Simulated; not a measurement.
A series of runs on WSe2 (P6_3/mmc).

The database entry behind the starting cell differs from later determinations by our own check (a about 0.2 % long), so it need not match the best structure at ambient conditions.

Symmetry: P6_3/mmc, No. 194, hexagonal system. The conventional cell has a = 3.290 Å, b = 3.290 Å, c = 12.970 Å, α = 90.00°, β = 90.00°, γ = 120.00°. W has 6 Se at 2.53 Å nearest. Nearest to Se lie 3 W at 2.53 Å. Farther neighbours and most contacts between anions are not listed.

```
W Se
1.0
     3.29000    0.00000    0.00000
    -1.64500    2.84922    0.00000
     0.00000    0.00000   12.97000
W Se
2 4
Direct
  0.33333 0.66667 0.25000
  0.66667 0.33333 0.75000
  0.33333 0.66667 0.62100
  0.66667 0.33333 0.12100
  0.33333 0.66667 0.87900
  0.66667 0.33333 0.37900
```

The cell and positions come from the Crystallography Open Database and are kept as given unless a step says otherwise. Spin-orbit coupling is left out unless a run names it.

Gaps on one mesh (6×6×2 mesh, 507 empty bands, screening to 150 eV, PAW set soft_1 files) as the start is changed. Program: an electronic-structure code.

```
                         run  exact-exchange fraction  start gap (eV)  G0W0 gap (eV)
                         PBE                        0           0.976          1.276
PBE with 20 % exact exchange                      0.2           1.864          1.525
PBE with 60 % exact exchange                      0.6           3.792          1.974
PBE with 75 % exact exchange                     0.75           4.562          2.132
PBE with 90 % exact exchange                      0.9           5.355          2.286
```

**Question.** Fit the last column against the exact-exchange fraction by a straight line and predict the withheld run, PBE with 10 % exact exchange (exact-exchange fraction = 0.1). How good is the prediction?

Least squares: the means are x = 0.49 and y = 1.839 eV; Σ(x − x̄)(y − ȳ) = 0.6415 and Σ(x − x̄)² = 0.572, so the slope is 1.121.

G0W0: 1.289 +1.1214 x eV, with an r.m.s. residual of 0.011 eV. It predicts 1.401 eV; the run gave 1.403 eV, a miss of +0.002 eV, 0 % of the range of the series. The miss is well under the scatter of the fit, which is partly luck.

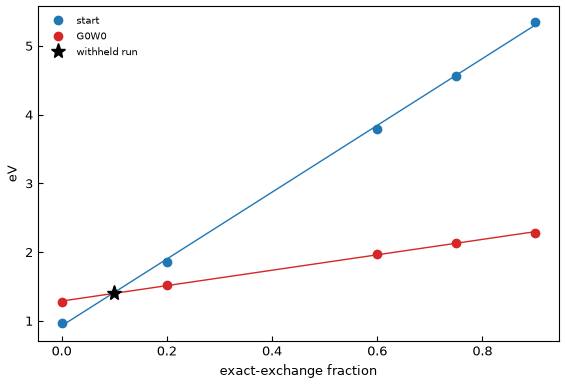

The fit and the withheld run.

The start's gap rises by 4.86 eV per unit and the G0W0 gap by 1.12 eV, 23 % of it: G0W0 removes part of the dependence on its start, not all.

Limits: not at the basis limit; no spin-orbit coupling; coarse k mesh.

Measured cost of this study's runs, whether or not they are used above (G0W0, WSe2, 6 atoms, k-mesh 6×6×2, cutoff 420 eV, 507 empty bands, screening cutoff 150 eV, contour deformation), all on 1 × NVIDIA H100 80GB HBM3 (shared by up to 6 runs) with 3 threads of AMD EPYC 7R13 (Zen 3), shared host:

| level | runs | wall time |
| --- | --- | --- |
| PBE | 1 | 49 s |
| PBEh | 5 | 83 to 99 s each |

[Paths, hosts, dates, memory and timing lines, banners, echoed tables and standing remarks are left out of the program output.]

[Logs are printed without paths, hosts, clocks, repeated set-up lines and the standing remarks that a program may print on its own settings, such as how far it seeks lower states.]

[Runs of the session that timed out or met a known fault of the program may be left out.]

[Cells called generated may have been cut or substituted from an entry of the Crystallography Open Database or the Materials Project.]

[Hosts, paths, dates, database ids (printed as entryN), source tags and the programs' standing remarks are cut or masked in the printed files.]
